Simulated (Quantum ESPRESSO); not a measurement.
# Does TiCo₃ want to be a ferromagnet?

TiCo₃, cubic, space group Pm3̄m (No. 221), with a = 3.571 Å. The total spin moment was held at a series of values (the cell holds 4 atoms), computed with PBE in Quantum ESPRESSO (a plane-wave cutoff of 544 eV and 8 × 8 × 8 k-points). The second plot shows the slope dE/dM, which is the magnetic field needed to hold each moment. Energies count from the state without a moment.

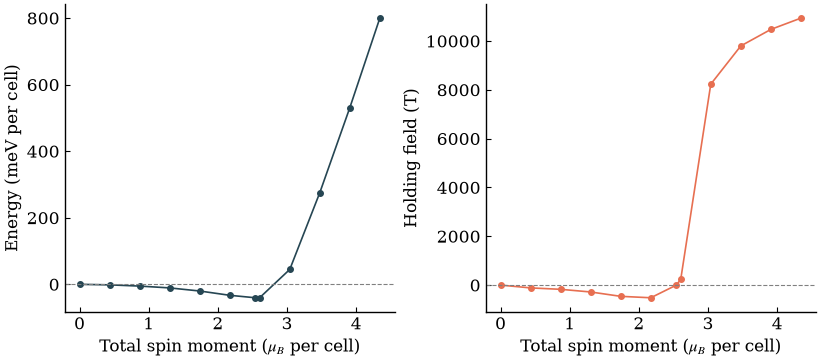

The curve falls from the start: without spin the crystal is unstable towards a moment, as by Stoner's criterion. A run with a free moment settles at 2.54 μB per cell, where the slope vanishes. The lowest point of the curve is 40.3 meV below the state without spin. Holding 4.34 μB would take about 11000 T, far more than any laboratory magnet gives. Antiferromagnetic orders need runs of their own, so this doesn't tell whether one of them lies lower.

Wall times in the study that this comes from, which may hold more runs than are used here (Quantum ESPRESSO's pw.x, SCF, PBE, spin-polarised, TiCo3, 4 atoms, k-mesh 8×8×8, cutoff 544.2 eV): 12 runs, 54 to 86 s each, on 2 MPI ranks of Arm Neoverse V2, shared host.

[This study's Quantum ESPRESSO runs used version 7.5.]
